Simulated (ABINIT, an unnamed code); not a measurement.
# BeTe (F-43m): Bethe-Salpeter spectra with ABINIT, part 2 of 3

Aim: the absorption spectrum of BeTe (F-43m) with electron-hole interaction, and what each part of the kernel does.

ABINIT 10.8.3 and the unnamed code; PBE and many-body steps on it, plane waves. Known limits of the many-body steps: not at the basis limit; exchange with frozen shells missing; no spin-orbit coupling; bindings not settled in the k mesh.

So far. Step 4 (Self-energy, 6×6×6 mesh, 98 bands, screening to 149.7 …): The gap on the mesh goes from 2.03 eV to 3.36 eV, a correction of +1.33 eV. Step 5 (Beyond Tamm-Dancoff): The lowest state lies at 4.720 eV, 0.272 eV under the direct gap.

### Step 7. Dielectric constant by perturbation theory

This step: unnamed code; DFT, PBE, linear response to an electric field, plane waves, PAW.

ε∞ sets how strongly the crystal screens. Perturbation theory gives it with local fields and without a sum over empty bands.

input.yaml reads:

```yaml
crystal:
  lattice:
    - [0.0, 2.8314587876, 2.8314587876]
    - [2.8314587876, 0.0, 2.8314587876]
    - [2.8314587876, 2.8314587876, 0.0]
  atoms:
    - { symbol: Be, position: [0.0, 0.0, 0.0] }
    - { symbol: Te, position: [0.75, 0.75, 0.75] }
kpoints:
  mp_grid: { grid: [6, 6, 6] }
hamiltonian:
  xc: pbe
scf:
  occupations: { method: fixed }
dielectric: {}
```

On the command line:

```bash
$ dft run input.yaml --threads 8 --pin off --max-ram 14745MiB --backend cpu --events-out ev --progress --plain --runs-dir out
```

Numbers of over 12 decimals in the logs are rounded to 6 here.

Log:

```text
Engine: dft, aarch64-unknown-linux-gnu
Pseudopotentials: kind: paw
Pseudopotential: Be, paw, valence charge 2, recommended cutoff 420 eV (normal), Be.paw
Pseudopotential: Te, paw, valence charge 16, recommended cutoff 420 eV (normal), Te.paw
Functional definition: PBE
  parameter kappa = 0.804
  parameter beta = 0.066725
  exchange = pbe_x(kappa = kappa, mu = beta*pi^2/3)
  correlation = pbe_c(beta = beta)
[...]
site 0:
         1.36050   -0.00000   -0.00000
         0.00000    1.36050   -0.00000
         0.00000   -0.00000    1.36050
    site 1:
        -1.36050    0.00000    0.00000
        -0.00000   -1.36050    0.00000
        -0.00000    0.00000   -1.36050
  Z* charge neutrality: 1.251e-3 e pre-enforcement
  solved inside a basis spanned on kpoints, on 6×6×6 k-points, its susceptibility summed on 10×10×10: ε∞ is read to err by 2.1e-2, Z* by 1.7e-2 e (field_mesh: kpoints solves on kpoints); Z* is corrected for what the basis lacks
[key lines of the parts left out:]
SCF converged after 9 iterations
Free energy (F): -7073.439194 eV
Fermi energy:    7.193020 eV
```

Elapsed: 4 s, on 8 threads of Arm Neoverse V2, shared host; peak memory 0.43 GiB.

The field response gives a mean ε∞ of 7.42, which the model screening below takes as its input.

### Step 8. Model screening

This step: ABINIT 10.8.3; Bethe-Salpeter equation on PBE with a scissors shift, plane waves, norm-conserving pseudopotentials.

run.abi reads:

```
acell 3*1.0 Angstrom
rprim 
  -0.000000000000 2.831458787600 2.831458787600
  2.831458787600 0.000000000000 2.831458787600
  2.831458787600 2.831458787600 0.000000000000
ntypat 2
znucl 4 52
natom 2
typat 1 2
xred 
  0.000000000000 0.000000000000 0.000000000000
  0.750000000000 0.750000000000 0.750000000000
pp_dirpath "pseudos"
pseudos "Be.upf, Te.upf"
ecut 38
ngkpt 6 6 6
nshiftk 1
shiftk 0 0 0
kptopt 1
chksymbreak 0
istwfk *1
occopt 1
irdwfk 1
optdriver 99
bs_calctype 1
mbpt_sciss 1.334 eV
bs_loband 8
nband 13
bs_exchange_term 1
bs_coulomb_term 21
bs_coupling 0
bs_algorithm 2
bs_freq_mesh 0 11 0.1 eV
zcut 0.15 eV
ecuteps 4
ecutwfn 19
inclvkb 2
mdf_epsinf 7.42
irdden 1
bs_haydock_niter 300
bs_haydock_tol -0.02 0
indata_prefix "in"
outdata_prefix "out"
tmpdata_prefix "tmp"
```

On the command line:

```bash
$ OMP_NUM_THREADS=1 mpirun -n 8 abinit run.abi > log
```

Log:

```text
.Version 10.8.3 of ABINIT. v10.8.2 released Aug 2026.

 Symmetries : space group F-4 3 m (#216); Bravais cF (face-center cubic)
[... echo of the input left out ...]
== DATASET  1 ==================================================================
-   mpi_nproc: 8, omp_nthreads: 1 (-1 if OMP is not activated)

--- !DatasetInfo
iteration_state: {dtset: 1, }
dimensions: {natom: 2, nkpt: 16, mband: 13, nsppol: 1, nspinor: 1, nspden: 1, mpw: 1243, }
cutoff_energies: {ecut:  19.0, pawecutdg:  -1.0, }
electrons: {nelect:   2.00000000E+01, charge:   0.00000000E+00, occopt:   1.00000000E+00, tsmear:   1.00000000E-02, }

 Exciton: Calculation of dielectric properties by solving the Bethe-Salpeter equation
 in frequency domain and reciprocal space on a transitions basis set.
 Based on a program developed by L. Reining, V. Olevano, F. Sottile,
 S. Albrecht, and G. Onida. Incorporated in ABINIT by M. Giantomassi.

.Using double precision arithmetic ; gwpc =  8

[... cell and pseudopotentials left out ...]
--------------------------------------------------------------------------------

 ==== K-mesh for the wavefunctions ====
 Number of points in the irreducible wedge :    16
[... list of points left out ...]
 Together with 24 symmetry operations and time-reversal symmetry
 yields   216 points in the full Brillouin Zone.

 ==== Q-mesh for the screening function ====
 Number of points in the irreducible wedge :    16
[... list of points left out ...]
 Together with 24 symmetry operations and time-reversal symmetry
 yields   216 points in the full Brillouin Zone.

 vcoul_init : cutoff-mode = AUXILIARY_FUNCTION
 q-points for optical limit:   1
     1)      0.000010    0.000020    0.000030
 setmesh: FFT mesh size selected  =    24x   24x   24
[...]
q = (  0.000000  0.000000  0.983328) [r.l.u.]
 q = (  0.000000  0.851587  0.851587) [r.l.u.]
 q = (  0.851587  0.000000  0.851587) [r.l.u.]
 q = (  0.851587  0.851587  0.000000) [r.l.u.]
 Number of electrons calculated from density =   19.9390; Expected =   20.0000
 average of density, n =  0.065080
 r_s =    1.5423
 omega_plasma =   24.6081 [eV]

. Writing resonant excitonic Hamiltonian on file out_BSR; file size=   0.03 [Gb].
 Writing KS-RPA macroscopic dielectric function without local fields to file: out_RPA_NLF_MDF
 Writing GW-RPA macroscopic dielectric function without local fields to file: out_GW_NLF_MDF
 >>> Haydock algorithm converged twice within haydock_tol=  -2.00E-02 after less than 100 iterations.
 >>> Haydock algorithm converged twice within haydock_tol=  -2.00E-02 after less than 100 iterations.
 >>> Haydock algorithm converged twice within haydock_tol=  -2.00E-02 after less than 100 iterations.
 >>> Haydock algorithm converged twice within haydock_tol=  -2.00E-02 after less than 100 iterations.
 >>> Haydock algorithm converged twice within haydock_tol=  -2.00E-02 after less than 100 iterations.
 >>> Haydock algorithm converged twice within haydock_tol=  -2.00E-02 after less than 100 iterations.
 Writing EXC Macroscopic dielectric function to file: out_EXC_MDF

 Macroscopic dielectric function:
 omega [eV] <KS_RPA_nlf>  <GW_RPA_nlf>  <BSE>
   0.0000   7.7854   0.0000   6.3566   0.0000   6.7572   0.0000
   0.1000   7.7882   0.0086   6.3579   0.0041   6.7589   0.0051
   0.2000   7.7968   0.0172   6.3620   0.0081   6.7640   0.0103
[...]
0.8000   7.9735   0.0731   6.4445   0.0336   6.8689   0.0429
   0.9000   8.0255   0.0837   6.4684   0.0382   6.8994   0.0489

== END DATASET(S) ==============================================================
================================================================================

 -outvars: echo values of variables after computation  --------
           etotal      0.0000000000E+00
            nband          13
             nkpt          16
          spgroup         216
 [... the other variables as echoed above ...]

 Calculation completed.
```

This step gave:

| Quantity | Value |
| --- | --- |
| direct gap of the transition levels | 4.992 eV |
| transitions in the window | 1944 |
| Coulomb term of one mesh cell | 0.2576 eV |

### Step 9. Empty states on the mesh, 6×6×6 mesh, 24 bands

This step: DFT, PBE, plane waves, norm-conserving pseudopotentials.

run.abi reads:

```
acell 3*1.0 Angstrom
rprim 
  -0.000000000000 2.831458787600 2.831458787600
  2.831458787600 0.000000000000 2.831458787600
  2.831458787600 2.831458787600 0.000000000000
ntypat 2
znucl 4 52
natom 2
typat 1 2
xred 
  0.000000000000 0.000000000000 0.000000000000
  0.750000000000 0.750000000000 0.750000000000
pp_dirpath "pseudos"
pseudos "Be.upf, Te.upf"
ecut 38
ngkpt 6 6 6
nshiftk 1
shiftk 0.11 0.21 0.31
kptopt 3
chksymbreak 0
iscf -2
irdden 1
istwfk *1
nband 24
nbdbuf 4
tolwfr 1e-09
nstep 60
prtvol 0
indata_prefix "in"
outdata_prefix "out"
tmpdata_prefix "tmp"
```

Log:

```text
.Version 10.8.3 of ABINIT. v10.8.2 released Aug 2026.

 Symmetries : space group F-4 3 m (#216); Bravais cF (face-center cubic)
[... echo of the input left out ...]
== DATASET  1 ==================================================================
-   mpi_nproc: 8, omp_nthreads: 1 (-1 if OMP is not activated)

--- !DatasetInfo
iteration_state: {dtset: 1, }
dimensions: {natom: 2, nkpt: 216, mband: 24, nsppol: 1, nspinor: 1, nspden: 1, mpw: 3462, }
cutoff_energies: {ecut:  38.0, pawecutdg:  -1.0, }
[...]
-3.54286   -1.18620   -1.18620   -1.18620   -1.18581   -1.18581   -0.30120    0.13951
   0.14331    0.14513    0.27927    0.28247    0.28366    0.29007    0.45881    0.51342
   0.52596    0.56887    0.57014    0.58367    0.70859    1.00565    1.00791    1.01221
 prteigrs : prtvol=0 or 1, do not print more k-points.

== END DATASET(S) ==============================================================
================================================================================

 -outvars: echo values of variables after computation  --------
            nband          24
             nkpt         216
          spgroup         216
 [... the other variables as echoed above ...]

 Calculation completed.
```

Hardware: 8 MPI ranks.

Numbers from this step:

```yaml
gap: 2.089 eV
k_of_the_valence_top: 0.0183, 0.035, 0.0517
k_of_the_conduction_bottom: 0.0183, -0.465, -0.4483
least_direct_gap: 3.650 eV
k_points_computed: 216
lowest_point_of_the_top_converged_band_above_the_valence_top: 11.93 eV
```

On this mesh the gap is 2.089 eV.

### Step 10. Shifted k mesh (6×6×6)

This step: Bethe-Salpeter equation on PBE with a scissors shift, plane waves, norm-conserving pseudopotentials.

Changes to run.abi since step 9:

```diff
@@ -20,10 +20,23 @@
 chksymbreak 0
-iscf -2
+istwfk *1
+occopt 1
+irdwfk 1
+optdriver 99
+bs_calctype 1
+mbpt_sciss 1.334 eV
+bs_loband 8
+nband 14
+bs_exchange_term 1
+bs_coulomb_term 21
+bs_coupling 0
+bs_algorithm 2
+bs_freq_mesh 0 11 0.1 eV
+zcut 0.15 eV
+ecuteps 3
+ecutwfn 19
+inclvkb 2
+mdf_epsinf 7.42
 irdden 1
-istwfk *1
-nband 24
-nbdbuf 4
-tolwfr 1e-09
-nstep 60
-prtvol 0
+bs_haydock_niter 300
+bs_haydock_tol -0.02 0
 indata_prefix "in"
```

Log:

```text
.Version 10.8.3 of ABINIT. v10.8.2 released Aug 2026.

 Symmetries : space group F-4 3 m (#216); Bravais cF (face-center cubic)
[... echo of the input left out ...]
== DATASET  1 ==================================================================
-   mpi_nproc: 8, omp_nthreads: 1 (-1 if OMP is not activated)

--- !DatasetInfo
iteration_state: {dtset: 1, }
dimensions: {natom: 2, nkpt: 216, mband: 14, nsppol: 1, nspinor: 1, nspden: 1, mpw: 1243, }
cutoff_energies: {ecut:  19.0, pawecutdg:  -1.0, }
[...]
0.1000   7.7759   0.0081   6.3794   0.0039   6.9390   0.0053
   0.2000   7.7840   0.0163   6.3833   0.0078   6.9443   0.0106
[...]
0.8000   7.9511   0.0690   6.4627   0.0323   7.0524   0.0442
   0.9000   8.0001   0.0789   6.4856   0.0367   7.0838   0.0503

== END DATASET(S) ==============================================================
================================================================================

 -outvars: echo values of variables after computation  --------
           etotal      0.0000000000E+00
            nband          14
             nkpt         216
          spgroup         216
 [... the other variables as echoed above ...]

 Calculation completed.
```

This step gave:

```
direct gap of the transition levels : 4.984 eV
transitions in the window           : 2592
Coulomb term of one mesh cell       : 0.2576 eV
```

### Step 11. Empty states on the mesh, 8×8×8 mesh, 24 bands

This step: DFT, PBE, plane waves, norm-conserving pseudopotentials.

run.abi reads:

```
acell 3*1.0 Angstrom
rprim 
  -0.000000000000 2.831458787600 2.831458787600
  2.831458787600 0.000000000000 2.831458787600
  2.831458787600 2.831458787600 0.000000000000
ntypat 2
znucl 4 52
natom 2
typat 1 2
xred 
  0.000000000000 0.000000000000 0.000000000000
  0.750000000000 0.750000000000 0.750000000000
pp_dirpath "pseudos"
pseudos "Be.upf, Te.upf"
ecut 38
ngkpt 8 8 8
nshiftk 1
shiftk 0.11 0.21 0.31
kptopt 3
chksymbreak 0
iscf -2
irdden 1
istwfk *1
nband 24
nbdbuf 4
tolwfr 1e-09
nstep 60
prtvol 0
indata_prefix "in"
outdata_prefix "out"
tmpdata_prefix "tmp"
```

Log:

```text
.Version 10.8.3 of ABINIT. v10.8.2 released Aug 2026.

 Symmetries : space group F-4 3 m (#216); Bravais cF (face-center cubic)
[... echo of the input left out ...]
== DATASET  1 ==================================================================
-   mpi_nproc: 8, omp_nthreads: 1 (-1 if OMP is not activated)

--- !DatasetInfo
iteration_state: {dtset: 1, }
dimensions: {natom: 2, nkpt: 512, mband: 24, nsppol: 1, nspinor: 1, nspden: 1, mpw: 3473, }
cutoff_energies: {ecut:  38.0, pawecutdg:  -1.0, }
[...]
-3.54287   -1.18620   -1.18620   -1.18620   -1.18581   -1.18581   -0.30149    0.14231
   0.14452    0.14556    0.27962    0.28169    0.28240    0.28698    0.45785    0.51893
   0.52705    0.56810    0.56888    0.57756    0.70598    1.01051    1.01127    1.01387
 prteigrs : prtvol=0 or 1, do not print more k-points.

== END DATASET(S) ==============================================================
================================================================================

 -outvars: echo values of variables after computation  --------
            nband          24
             nkpt         512
          spgroup         216
 [... the other variables as echoed above ...]

 Calculation completed.
```

Numbers from this step:

```yaml
gap: 2.062 eV
k_of_the_valence_top: 0.0138, 0.0263, 0.0388
k_of_the_conduction_bottom: 0.0138, -0.4737, -0.4612
least_direct_gap: 3.648 eV
k_points_computed: 512
lowest_point_of_the_top_converged_band_above_the_valence_top: 11.76 eV
```

On this mesh the gap is 2.062 eV.

### Step 12. Denser, shifted k mesh (8×8×8)

This step: Bethe-Salpeter equation on PBE with a scissors shift, plane waves, norm-conserving pseudopotentials.

Changes to run.abi since step 11:

```diff
@@ -20,10 +20,23 @@
 chksymbreak 0
-iscf -2
+istwfk *1
+occopt 1
+irdwfk 1
+optdriver 99
+bs_calctype 1
+mbpt_sciss 1.334 eV
+bs_loband 8
+nband 14
+bs_exchange_term 1
+bs_coulomb_term 21
+bs_coupling 0
+bs_algorithm 2
+bs_freq_mesh 0 11 0.1 eV
+zcut 0.15 eV
+ecuteps 3
+ecutwfn 19
+inclvkb 2
+mdf_epsinf 7.42
 irdden 1
-istwfk *1
-nband 24
-nbdbuf 4
-tolwfr 1e-09
-nstep 60
-prtvol 0
+bs_haydock_niter 300
+bs_haydock_tol -0.02 0
 indata_prefix "in"
```

Log:

```text
.Version 10.8.3 of ABINIT. v10.8.2 released Aug 2026.

 Symmetries : space group F-4 3 m (#216); Bravais cF (face-center cubic)
[... echo of the input left out ...]
== DATASET  1 ==================================================================
-   mpi_nproc: 8, omp_nthreads: 1 (-1 if OMP is not activated)

--- !DatasetInfo
iteration_state: {dtset: 1, }
dimensions: {natom: 2, nkpt: 512, mband: 14, nsppol: 1, nspinor: 1, nspden: 1, mpw: 1243, }
cutoff_energies: {ecut:  19.0, pawecutdg:  -1.0, }
[...]
0.1000   7.5939   0.0077   6.2479   0.0037   6.7835   0.0050
   0.2000   7.6016   0.0155   6.2516   0.0075   6.7886   0.0101
[...]
0.8000   7.7600   0.0654   6.3275   0.0309   6.8913   0.0420
   0.9000   7.8064   0.0747   6.3494   0.0351   6.9211   0.0478

== END DATASET(S) ==============================================================
================================================================================

 -outvars: echo values of variables after computation  --------
           etotal      0.0000000000E+00
            nband          14
             nkpt         512
          spgroup         216
 [... the other variables as echoed above ...]

 Calculation completed.
```

This step gave:

```
direct gap of the transition levels : 4.982 eV
transitions in the window           : 6144
Coulomb term of one mesh cell       : 0.1932 eV
```

Mean over the three Cartesian directions of q; broadening 0.15 eV; transition window only. Limits: finite bands, cutoff and mesh; exchange with frozen shells missing; no spin-orbit coupling; exciton not shown settled in the k mesh. ε₂ against photon energy; read off at these points:

```
photon energy (eV)     BSE  no electron-hole interaction  Kohn-Sham, no shift
              0.00       0                             0                    0
              0.50  0.0256                        0.0189               0.0394
              1.00  0.0537                        0.0393               0.0844
              1.50  0.0875                        0.0631                0.143
              2.00   0.132                        0.0931                0.230
              2.50   0.197                         0.134                0.383
              3.00   0.302                         0.194                0.729
              3.50   0.498                         0.292                 2.26
              4.00   0.966                         0.482                 10.2
              4.50    2.97                         0.982                 14.5
              5.00    17.3                          4.46                 26.5
              5.50    20.5                          12.4                 13.2
              5.80    26.8                          14.0                 14.1
              6.00    22.4                          18.9                 12.7
              6.30    10.2                          27.1                 9.88
              6.50    9.26                          17.5                 9.39
              7.00    9.05                          14.3                 5.86
              7.50    6.31                          10.9                 3.45
              8.00    4.56                          8.69                 2.47
              8.50    2.93                          5.09                 2.43
              9.00    2.14                          2.94                 1.86
              9.50    2.16                          2.42                 1.33
             10.00    1.78                          2.34                 1.10
             10.50    1.34                          1.78                0.739
```

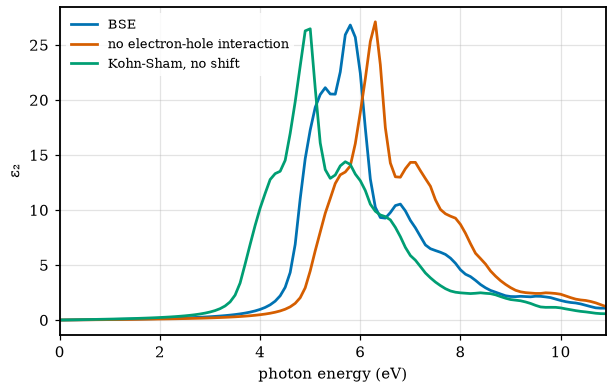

ε₂, plotted against photon energy.

[end of part 2 of 3]

[Paths, hosts, dates, memory and timing lines, banners, echoed tables and standing remarks are left out of the program output.]

[Logs are printed without paths, hosts, clocks, repeated set-up lines and the standing remarks that a program may print on its own settings, such as how far it seeks lower states.]

[Runs of the session that timed out or met a known fault of the program may be left out.]

[Hosts, paths, dates, database ids (printed as entryN), source tags and the programs' standing remarks are cut or masked in the printed files.]

[G0W0 gaps are taken among the corrected bands and points alone; a level outside them can change the order at an edge.]

[Where the unnamed code stands beside ABINIT at settings called matched, ABINIT's density can come from a denser mesh and the files from another edition; pairs whose starting gaps differed by over 0.03 eV were left out, so agreement reads better than it is.]
